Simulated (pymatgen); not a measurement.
# Powder pattern of Fe₄N

Fe₄N is cubic, space group Pm3̄m (No. 221). What is shown is a simulation from the crystal structure: Cu Kα radiation (1.5418 Å), from 10° to 90°, kinematic theory, the atoms at rest. Lines under 0.5 % of the strongest are left out. Each line is drawn as a peak 0.32° wide.

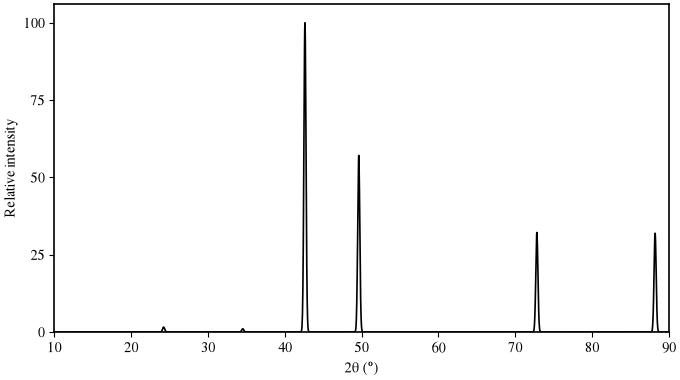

## Questions

1. Which spacing of lattice planes gives the strongest line?
2. Where would the line at 88.21° stand with Co Kα radiation (1.79026 Å)?
3. The line at 88.21° is (311). How long is the edge of the cubic cell?

## Answers

1. d = λ / (2 sin θ) = 1.5418 / (2 × sin 21.315°) = 2.121 Å; the planes are (111).
2. The spacing stays at 1.108 Å, so sin θ = 1.79026 / (2 × 1.108) = 0.8079 and 2θ = 107.8°.
3. a = d√11 = 1.108 × 3.317 = 3.68 Å.

The run (pymatgen, X-ray powder pattern, Fe4N) took 2 s on 1 thread of Arm Neoverse N1, shared host.
